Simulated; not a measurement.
# Single-point calculation, with input and output: C$_{2}$H$_{8}$OSi

C$_{2}$H$_{8}$OSi, computed with RKS PBE0-D4/def2-TZVPP.

The geometry is the reactant side of a reaction. The reaction was set up to form O2–H5 and to break O2–C3 and C4–H5 (atoms counted from 1 in the order of the input); sticks are drawn by distance alone. The geometry comes from this level: PBE0-D4/def2-TZVP.

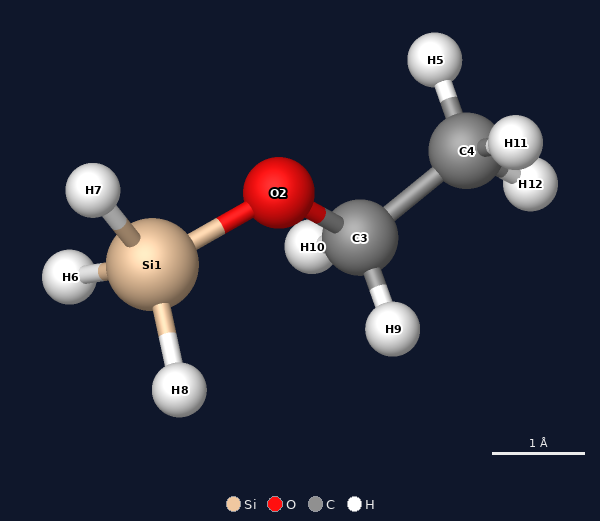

*The input geometry (ball-and-stick view, seen at a tilt; atoms are numbered from 1 in the order of the input).*

Bond lengths as drawn: C–C 1.51 Å, C–H 1.09 to 1.10 Å, C–O 1.42 Å, H–Si 1.48 to 1.49 Å and O–Si 1.64 Å.

## Input file
```yaml
crystal:
  periodic: [false, false, false]
  atoms:
    - {symbol: Si, position_ang: [0.408390, 0.603882, 1.929237]}
    - {symbol: O, position_ang: [0.430421, 0.510823, 0.290401]}
    - {symbol: C, position_ang: [-0.347156, -0.427956, -0.428923]}
    - {symbol: C, position_ang: [-0.101682, -0.251385, -1.905992]}
    - {symbol: H, position_ang: [-0.377370, 0.756683, -2.221443]}
    - {symbol: H, position_ang: [-0.963290, 0.905638, 2.428006]}
    - {symbol: H, position_ang: [1.340367, 1.692293, 2.302852]}
    - {symbol: H, position_ang: [0.844857, -0.682492, 2.542516]}
    - {symbol: H, position_ang: [-0.081695, -1.447681, -0.118476]}
    - {symbol: H, position_ang: [-1.411851, -0.283306, -0.200439]}
    - {symbol: H, position_ang: [0.953229, -0.407567, -2.139399]}
    - {symbol: H, position_ang: [-0.694221, -0.968931, -2.478540]}
basis:
  gaussian: {orbitals: def2-TZVPP}
hamiltonian: {xc: pbe0, dispersion: d4}
output: {orbitals: {seedname: orbitals}}
```

Run as:
```bash
dft run in.yaml --threads 4 --pin off --events-out ev --progress --plain --max-ram 9574MiB
```

## Output
```
Functional definition: PBE0
  name "PBE0"
  cite "Adamo & Barone, J. Chem. Phys. 110, 6158 (1999) doi:10.1063/1.478522"
  cite "Perdew, Burke & Ernzerhof, Phys. Rev. Lett. 77, 3865 (1996) doi:10.1103/PhysRevLett.77.3865"
  parent pbe
  parameter a = 0.25
  parameter kappa = 0.804
  parameter beta = 0.06672455060314922
  exchange = (1 - a)*pbe_x(kappa = kappa, mu = beta*pi^2/3) + a*exact_x
  correlation = pbe_c(beta = beta)
1274 factors; their error is unknown
mean field evaluation 1: about -12116.4746 eV, gradient 5.9e1 eV
mean field evaluation 2: about -12109.1030 eV, gradient 8.5e1 eV
mean field evaluation 4: about -12123.5183 eV, gradient 4.2e0 eV
mean field evaluation 8: about -12123.5541 eV, gradient 5.3e-2 eV
mean field evaluation 16: about -12123.5622 eV, gradient 5.0e-5 eV
mean field -12123.56223743 eV, -445.5326945800 hartree, gradient 5.0e-5 eV, S^2 0.000000; 0 other end points of the search recorded, 0 dependent functions left out
reference -12123.56227310 eV, -445.5326958907 hartree; 21, 21 occupied and 226, 226 virtual orbitals, 1274 factors
Total energy: -12123.72895615 eV, -445.5388213799 hartree
```

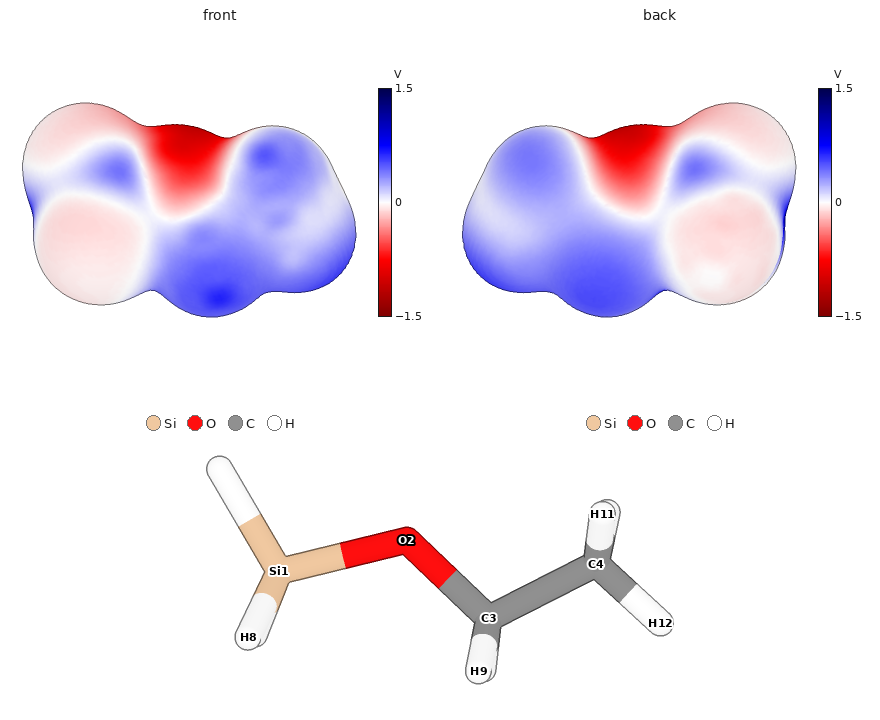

*The electrostatic potential painted on the density surface at 0.001 e/bohr³, seen face on and from behind; red is negative and blue positive. The bare structure is drawn below in the same view.*

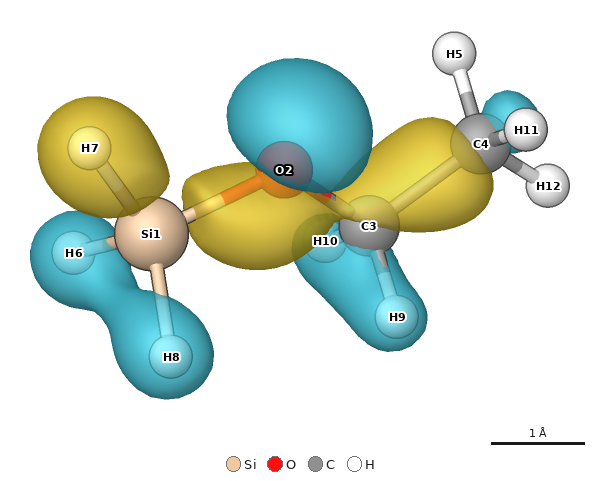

*One frontier orbital at ±0.15 Å⁻³ᐟ² (yellow and cyan are the two phases), seen at a tilt.*

The HOMO−1, at −8.85 eV. It lies mainly on O2 (40 %), Si1 (15 %) and C3 (10 %).

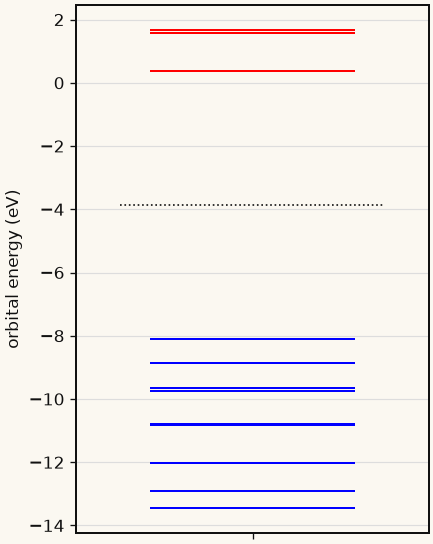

*Orbital energies near the frontier; the dotted line parts filled from empty levels, and levels within 0.02 eV of each other stand side by side.*

Highest filled −8.09 eV, lowest empty 0.36 eV, 8.45 eV apart.

## Summary

- outcome: converged
- total energy: −12123.7290 eV
- mean-field energy: −12123.5623 eV
- dispersion energy: −0.1667 eV
- SCF solution under orbital rotations: stable
- HOMO: −8.09 eV
- LUMO: 0.36 eV
- hardware: 4 threads of Arm Neoverse V1, 23 GiB of memory available, shared host
- wall time: 2.5 s (CPU time 8.9 s)
- peak memory: 0.52 GiB
